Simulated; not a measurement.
**SiS (singlet): correlated methods under varied settings at distance Si1–S2 = 2.098 Å**

Aim: run SiS (singlet) at one geometry under a spread of methods and options, and see what each costs and gives.

Method: the settings change from run to run; program: unnamed code, Gaussian basis.

19 further runs of the same task are left out: 2 for a known fault of the program, 14 that didn't finish, 3 set aside as unsound or not needed.

### 1 The geometry

The geometry derives from a PBE0/def2-TZVP stationary point (not a proven minimum). One bond is set to the value named and the two fragments are kept rigid.

2 atoms, charge 0, spin multiplicity 1.

Atoms are counted from 1 here; the program's logs count them from 0.

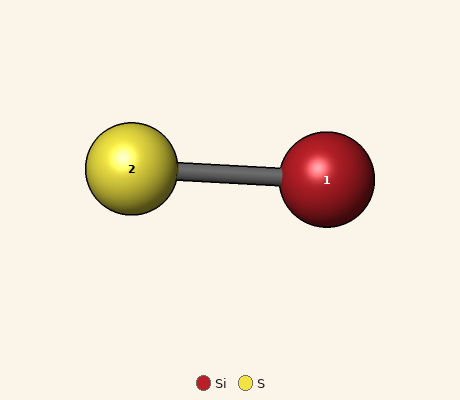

The structure; silicon red, sulfur yellow; atoms are numbered from 1 in the order of the file.

### 2 MP2 on RHF/cc-pVDZ

in.yaml

```yaml
crystal:
  periodic: [false, false, false]
  atoms:
    - {symbol: Si, position_ang: [0.000000, 0.000000, 0.000000]}
    - {symbol: S, position_ang: [0.000000, 0.000000, 2.098000]}
basis:
  gaussian: {orbitals: cc-pVDZ}
magnetization: {spin_polarized: false}
correlation: {method: mp2, electrons: all}
scf: {lower_state_search: full}
```

The run is started by

```bash
> dft run in.yaml --threads 1 --pin off --events-out ev --progress --plain --max-ram 2393MiB
```

The program printed:

```text
Functional definition: HF
  name "HF"
  cite "Fock, Z. Phys. 61, 126 (1930) doi:10.1007/BF01340294"
  parent pbe
  exchange = exact_x
  correlation = 0
377 factors; integrals over basis functions are off by at most 1.0e-3 eV
mean field evaluation 1: about -18677.7404 eV, gradient 2.1e1 eV
mean field evaluation 2: about -18677.7435 eV, gradient 2.1e1 eV
mean field evaluation 4: about -18679.6648 eV, gradient 1.4e0 eV
mean field evaluation 8: about -18679.6814 eV, gradient 1.9e-4 eV
mean field -18679.68137181 eV, -686.4656288711 hartree, gradient 5.7e-6 eV, S^2 0.000000; 0 other end points of the search recorded, 0 dependent functions left out
reference -18679.68137181 eV, -686.4656288711 hartree; 15, 15 occupied and 21, 21 virtual orbitals, 377 factors
second order -6.08644793 eV of doubles, -0.00000000 eV of singles
Total energy: -18685.76781973 eV, -686.6893017068 hartree
```

Run time: 0.24 s. Hardware: 1 thread of Arm Neoverse V1, shared host.

### 3 CASCI(2,6)/cc-pVDZ

in.yaml

```yaml
crystal:
  periodic: [false, false, false]
  atoms:
    - {symbol: Si, position_ang: [0.000000, 0.000000, 0.000000]}
    - {symbol: S, position_ang: [0.000000, 0.000000, 2.098000]}
basis:
  gaussian: {orbitals: cc-pVDZ}
correlation: {active_space: {window: {electrons: 2, orbitals: 6}, fixed_orbitals: true, states: [{multiplicity: 1, weights: [0.5, 0.5]}, {multiplicity: 3, weights: [1]}]}}
accuracy: high
output: {forces: true}
```

Launched as before.

The program printed:

```text
Functional definition: HF
  name "HF"
  cite "Fock, Z. Phys. 61, 126 (1930) doi:10.1007/BF01340294"
  parent pbe
  exchange = exact_x
  correlation = 0
694 factors; integrals over basis functions are off by at most 3.3e-9 eV
mean field evaluation 1: about -18677.7347 eV, gradient 2.1e1 eV
mean field evaluation 2: about -18677.7412 eV, gradient 2.1e1 eV
mean field evaluation 4: about -18679.6644 eV, gradient 1.4e0 eV
mean field evaluation 8: about -18679.6814 eV, gradient 1.9e-4 eV
mean field evaluation 16: about -18679.6814 eV, gradient 2.3e-8 eV
mean field -18679.68143353 eV, -686.4656311394 hartree, gradient 2.3e-8 eV, S^2 0.000000; 0 other end points of the search recorded, 0 dependent functions left out
reference -18679.68143353 eV, -686.4656311394 hartree; 15, 15 occupied and 21, 21 virtual orbitals, 694 factors
state -18679.87925582 eV, -686.4729009746 hartree
state -18676.36253402 eV, -686.3436638320 hartree
state -18676.62638895 eV, -686.3533603217 hartree
the calculation of the forces begins
WARN: the results are in doubt because the space or a class takes a part of the degenerate orbitals at -9.8980 eV
Total energy: -18677.37364193 eV, -686.3808213625 hartree
Atom 0 at     0.000000     0.000000     0.000000 Å, force     0.000000     0.000000    -0.176479 eV/Å
Atom 1 at     0.000000     0.000000     2.098000 Å, force    -0.000000    -0.000000     0.176479 eV/Å
Dipole moment:    -0.000000    -0.000000    -0.081852 e Å
In doubt: the space or a class takes a part of the degenerate orbitals at -9.8980 eV
```

Run time: 0.84 s. Hardware: 1 thread of Arm Neoverse V1, shared host.

From the report: 14 determinants; active occupations (of the averaged states) 1.22, 0.75, 0.03, 0.00, 0.00, 0.00. The program marks this result as in doubt; its last lines say why.

### 4 CCSDT(Q)/B on RHF/def2-SVP

in.yaml

```yaml
crystal:
  periodic: [false, false, false]
  atoms:
    - {symbol: Si, position_ang: [0.000000, 0.000000, 0.000000]}
    - {symbol: S, position_ang: [0.000000, 0.000000, 2.098000]}
basis:
  gaussian: {orbitals: def2-SVP}
magnetization: {spin_polarized: false}
correlation: {method: ccsdt_q_b, electrons: valence, diis_vectors: 12}
```

Launched as before.

The program printed:

```text
Functional definition: HF
  name "HF"
  cite "Fock, Z. Phys. 61, 126 (1930) doi:10.1007/BF01340294"
  parent pbe
  exchange = exact_x
  correlation = 0
516 factors; integrals over basis functions are off by at most 1.4e-7 eV
mean field evaluation 1: about -18671.6352 eV, gradient 2.1e1 eV
mean field evaluation 2: about -18671.6357 eV, gradient 2.1e1 eV
mean field evaluation 4: about -18673.5294 eV, gradient 1.3e0 eV
mean field evaluation 8: about -18673.5437 eV, gradient 1.5e-4 eV
mean field evaluation 16: about -18673.5427 eV, gradient 1.1e-1 eV
mean field -18673.54370981 eV, -686.2400739528 hartree, gradient 2.5e-6 eV, S^2 0.000000; 0 other end points of the search recorded, 0 dependent functions left out
10 core orbitals not correlated: weight in the atoms' cores, before any rotation towards them, 1.000 or more for the frozen orbitals, at most 0.000 for the correlated occupied ones
reference -18673.54370981 eV, -686.2400739528 hartree; 5, 5 occupied and 21, 21 virtual orbitals, 516 factors
second order -5.65933999 eV of doubles, -0.00000000 eV of singles
cycle   1  -5.82709055 eV  change   -1.7e-1 eV  update   1.5e-1
cycle   2  -6.26247671 eV  change   -4.4e-1 eV  update   1.1e-1
cycle   3  -6.65899095 eV  change   -4.0e-1 eV  update   4.5e-2
cycle   4  -6.62638037 eV  change    3.3e-2 eV  update   1.8e-2
cycle   5  -6.62138407 eV  change    5.0e-3 eV  update   7.8e-3
cycle   6  -6.62776355 eV  change   -6.4e-3 eV  update   2.6e-3
cycle   7  -6.62903080 eV  change   -1.3e-3 eV  update   1.1e-3
cycle   8  -6.62853638 eV  change    4.9e-4 eV  update   3.5e-4
cycle   9  -6.62869280 eV  change   -1.6e-4 eV  update   1.6e-4
cycle  10  -6.62871901 eV  change   -2.6e-5 eV  update   6.9e-5
cycle  11  -6.62870829 eV  change    1.1e-5 eV  update   3.5e-5
cycle  12  -6.62871731 eV  change   -9.0e-6 eV  update   1.1e-5
cycle  13  -6.62872177 eV  change   -4.5e-6 eV  update   3.5e-6
cycle  14  -6.62872108 eV  change    6.9e-7 eV  update   1.5e-6
cycle  15  -6.62872016 eV  change    9.2e-7 eV  update   4.8e-7
perturbative correction -0.01564336 eV, -0.0005748829 hartree
Total energy: -18680.18807333 eV, -686.4842498085 hartree
```

It took 2 s on 1 thread of Arm Neoverse V1, shared host.

From the report: correlation -6.6444 eV; T1 0.037; largest double amplitude 0.12.

### 5 HF/STO-3G

in.yaml

```yaml
crystal:
  periodic: [false, false, false]
  atoms:
    - {symbol: Si, position_ang: [0.000000, 0.000000, 0.000000]}
    - {symbol: S, position_ang: [0.000000, 0.000000, 2.098000]}
basis:
  gaussian: {orbitals: STO-3G}
magnetization: {spin_polarized: false}
hamiltonian: {xc: hf}
output: {orbitals: {seedname: orbitals}}
```

Launched as before.

The program printed:

```text
Functional definition: HF
  name "HF"
  cite "Fock, Z. Phys. 61, 126 (1930) doi:10.1007/BF01340294"
  parent pbe
  exchange = exact_x
  correlation = 0
186 factors; integrals over basis functions are off by at most 8.8e-6 eV
mean field evaluation 1: about -18463.7588 eV, gradient 2.8e1 eV
mean field evaluation 2: about -18463.7668 eV, gradient 2.8e1 eV
mean field evaluation 4: about -18468.5036 eV, gradient 2.9e0 eV
mean field evaluation 8: about -18468.5537 eV, gradient 4.5e-5 eV
mean field -18468.55245619 eV, -678.7067843306 hartree, gradient 7.6e-6 eV, S^2 0.000000; 0 other end points of the search recorded, 0 dependent functions left out
reference -18468.55245619 eV, -678.7067843306 hartree; 15, 15 occupied and 3, 3 virtual orbitals, 186 factors
Total energy: -18468.55245619 eV, -678.7067843306 hartree
```

Run time: 0.09 s. Hardware: 1 thread of Arm Neoverse V1, shared host.

### 6 MRCISD+Q(4,4)/cc-pVDZ

in.yaml

```yaml
crystal:
  periodic: [false, false, false]
  atoms:
    - {symbol: Si, position_ang: [0.000000, 0.000000, 0.000000]}
    - {symbol: S, position_ang: [0.000000, 0.000000, 2.098000]}
basis:
  gaussian: {orbitals: cc-pVDZ}
hamiltonian: {pseudopotentials: {relativity: none}}
correlation: {method: fic_mrcisd_q, electrons: outside_noble_gas, active_space: {window: {electrons: 4, orbitals: 4}}}
scf: {lower_state_search: full}
```

Same command.

The program printed:

```text
Functional definition: HF
  name "HF"
  cite "Fock, Z. Phys. 61, 126 (1930) doi:10.1007/BF01340294"
  parent pbe
  exchange = exact_x
  correlation = 0
377 factors; integrals over basis functions are off by at most 1.0e-3 eV
mean field evaluation 1: about -18677.7404 eV, gradient 2.1e1 eV
mean field evaluation 2: about -18677.7435 eV, gradient 2.1e1 eV
mean field evaluation 4: about -18679.6648 eV, gradient 1.4e0 eV
mean field evaluation 8: about -18679.6814 eV, gradient 1.9e-4 eV
mean field -18679.68137181 eV, -686.4656288711 hartree, gradient 5.7e-6 eV, S^2 0.000000; 0 other end points of the search recorded, 0 dependent functions left out
reference -18679.68137181 eV, -686.4656288711 hartree; 15, 15 occupied and 21, 21 virtual orbitals, 377 factors
state -18680.82507179 eV, -686.5076590704 hartree
contracted CI cycle   1: correlation 0.00000000 eV, 0.0000000000 hartree, residual 1.62e1 eV
contracted CI cycle   2: correlation -4.77215651 eV, -0.1753735172 hartree, residual 3.15e0 eV
contracted CI cycle   3: correlation -4.98267870 eV, -0.1831100649 hartree, residual 9.10e-1 eV
contracted CI cycle   4: correlation -5.00267031 eV, -0.1838447431 hartree, residual 3.47e-1 eV
contracted CI cycle   5: correlation -5.00552174 eV, -0.1839495312 hartree, residual 1.24e-1 eV
contracted CI cycle   6: correlation -5.00590579 eV, -0.1839636446 hartree, residual 4.65e-2 eV
contracted CI cycle   7: correlation -5.00595885 eV, -0.1839655944 hartree, residual 1.92e-2 eV
contracted CI cycle   8: correlation -5.00596822 eV, -0.1839659389 hartree, residual 7.93e-3 eV
contracted CI cycle   9: correlation -5.00596960 eV, -0.1839659898 hartree, residual 2.64e-3 eV
contracted CI cycle  10: correlation -5.00596975 eV, -0.1839659951 hartree, residual 8.27e-4 eV
state -18680.82507179 eV, -686.5076590704 hartree; corrected -18686.39666114 eV, -686.7124112022 hartree
Total energy: -18686.39666114 eV, -686.7124112022 hartree
```

Wall time 0.69 s (1 thread of Arm Neoverse V1, shared host).

From the report: 20 determinants; active occupations 1.93, 1.93, 0.07, 0.07.

### 7 CISDT/6-31G

in.yaml

```yaml
crystal:
  periodic: [false, false, false]
  atoms:
    - {symbol: Si, position_ang: [0.000000, 0.000000, 0.000000]}
    - {symbol: S, position_ang: [0.000000, 0.000000, 2.098000]}
basis:
  gaussian: {orbitals: 6-31G}
correlation: {active_space: {ras: {orbitals: [5, 0, 11], electrons: 10, max_holes: 3, max_particles: 3}, fixed_orbitals: true}}
```

Same command.

The program printed:

```text
Functional definition: HF
  name "HF"
  cite "Fock, Z. Phys. 61, 126 (1930) doi:10.1007/BF01340294"
  parent pbe
  exchange = exact_x
  correlation = 0
280 factors; integrals over basis functions are off by at most 1.1e-4 eV
mean field evaluation 1: about -18675.1950 eV, gradient 2.1e1 eV
mean field evaluation 2: about -18675.1975 eV, gradient 2.1e1 eV
mean field evaluation 4: about -18677.2882 eV, gradient 9.7e-1 eV
mean field evaluation 8: about -18677.2971 eV, gradient 1.0e-3 eV
mean field -18677.29709720 eV, -686.3780083954 hartree, gradient 3.0e-6 eV, S^2 0.000000; 0 other end points of the search recorded, 0 dependent functions left out
reference -18677.29709720 eV, -686.3780083954 hartree; 15, 15 occupied and 11, 11 virtual orbitals, 280 factors
state -18680.57073222 eV, -686.4983122634 hartree
Total energy: -18680.57073222 eV, -686.4983122634 hartree
```

Wall time 0.84 s (1 thread of Arm Neoverse V1, shared host).

From the report: 17,366 determinants.

(Continued in part 2 of 2.)
